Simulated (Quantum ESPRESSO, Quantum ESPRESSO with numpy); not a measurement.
## MgO: |S| of holes against n = N_ionised, fitted and tested on a withheld row

System: MgO, 2 Mg and 2 O in the cell, space group P6_3/mmc. Cell as run: a = 3.492, b = 3.492, c = 4.194 Å, angles 90.0, 90.0, 120.0°, 4 atoms. From the study “MgO: polar coupling, polarons and model mobilities”.

Method: DFT PBEsol, scalar-relativistic, plane waves, PseudoDojo norm-conserving pseudopotentials (Quantum ESPRESSO 7.5). Settings shared by all rows: cutoff 84 Ry, fixed occupations. The relaxation-time mobilities include in-scattering, computed again from the inputs after a first pass without it. The continuum model cannot tell whether a carrier traps itself on a few atoms, as holes do in many halides and oxides. Two models stand side by side: the polaron model dresses the carrier and counts polar modes alone, while the relaxation-time model keeps the bare mass and adds acoustic and impurity scattering, so their mobilities need not agree. Hellwarth's formula also reads low where kT is well under the phonon energy, by about 3kT/2ħω. These are closed-form models on parabolic, isotropic bands, good for trends.

Parabolic valleys; elastic rates added, polar scattering with in-scattering (Rode's ladder).

The table, with one value held back:

```tsv
n = N_ionised (cm⁻³)	|S| of holes (μV/K)
1.000e15	1067
1.000e16	869
1.000e17	675
1.000e18	486
1.000e19	?
1.000e20	113
```

Q: Fit the rows given and predict the |S| of holes at n = N_ionised = 1.000e19 cm⁻³.

**Law.** For a non-degenerate semiconductor the Seebeck coefficient moves by (k/e) ln 10 = 198 μV/K for each decade of carriers, a straight line in log10 n. Only rows with |S| over 200 μV/K (a picked bound, near the onset of degeneracy) and past any maximum of |S| are used. In symbols, S = c0 + c1 log10 n, with |S| of holes in μV/K.

**Fit.** Least squares on 4 rows: the means are 16.5 for log10 n and 774.25 for the value; the sums about the means are Sxx = 5 and Sxy = -968.5. So c1 = Sxy/Sxx = -193.7 and c0 = 774.25 − c1 × 16.5 = 3970.3.

```tsv
n = N_ionised (cm⁻³)	log10 n	computed	fit	computed − fit
1.000e15	15	1067	1064.8	2.2
1.000e16	16	869	871.1	-2.1
1.000e17	17	675	677.4	-2.4
1.000e18	18	486	483.7	2.3
```

The slope is -194 μV/K a decade, 98 % of the non-degenerate 198.

**Prediction.** At n = N_ionised = 1.000e19 cm⁻³, log10 n = 19, so the law predicts 290.0 μV/K. The computed value is 294 μV/K, 4.0 above the prediction (1.4 % of it). The row lies beyond the fitted rows, so this is an extrapolation. The miss is 1.8 times the rms residual of the fit, 2.3.

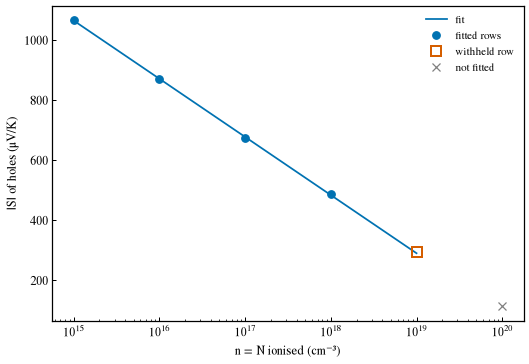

The rows, the fitted law and the withheld row.

Wall times in the study that this comes from, which may hold more runs than are used here (PBEsol, MgO, 4 atoms, cutoff 84 Ry), on shared hosts:

| program | run | k-mesh | dense mesh | hardware | runs | wall time |
| --- | --- | --- | --- | --- | --- | --- |
| Quantum ESPRESSO's pw.x | SCF | 6×6×4 | – | 4 MPI ranks of Arm Neoverse V1 | 5 | 6.4 to 7.7 s each |
| Quantum ESPRESSO's pw.x | cell relaxation | 9×9×6 | – | 4 MPI ranks of Arm Neoverse V1 | 1 | 71 s |
| Quantum ESPRESSO's pw.x | SCF | 9×9×6 | – | 4 MPI ranks of Arm Neoverse V1 | 1 | 14 s |
| Quantum ESPRESSO's pw.x | states at fixed density | 18×18×14 | 18×18×14 | 4 MPI ranks of Arm Neoverse V1 | 1 | 49 s |
| Quantum ESPRESSO's pw.x | bands at fixed density | – | – | 4 MPI ranks of Arm Neoverse V1 | 8 | 1.3 to 23 s each |
| Quantum ESPRESSO's pw.x | relaxation of atoms | 6×6×4 | – | 4 MPI ranks of Arm Neoverse V1 | 2 | 34 to 36 s each |
| Quantum ESPRESSO's ph.x | phonons by linear response | 9×9×6 | – | 4 MPI ranks of Arm Neoverse V1 | 1 | 7 min |
| Quantum ESPRESSO's dynmat.x | zone-centre modes, IR and Raman | 9×9×6 | – | 1 thread of Arm Neoverse V1 | 3 | 0.45 s each |

Each time is that of one step. Some steps read the files of earlier runs, which need not all be listed here.

[Launcher and loader lines and one remark on files are left out of these logs.]

[Logs are printed without paths, hosts, clocks, repeated set-up lines and the standing remarks that a program may print on its own settings, such as how far it seeks lower states.]

[Hosts, paths, dates, database ids (printed as entryN), source tags and the programs' standing remarks are cut or masked in the printed files.]
